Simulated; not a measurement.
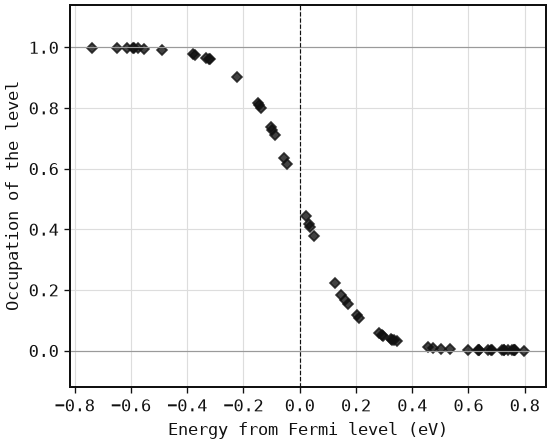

Occupations of the one-electron levels of the k mesh against their energy, from a run on Ti₃O₄ (slab), 14 atoms in the cell, with the program.

**Name the smearing function and its width.**

Fermi-Dirac smearing with a width of 0.1 eV. The occupations stay between 0 and 1 and have long exponential tails; the slope at the Fermi level is 1/(4 × width).

The run behind this (14 atoms in its input) needed 2 min on one thread of Arm Neoverse V1. The host was shared, so the time is rough. The program was a development build.
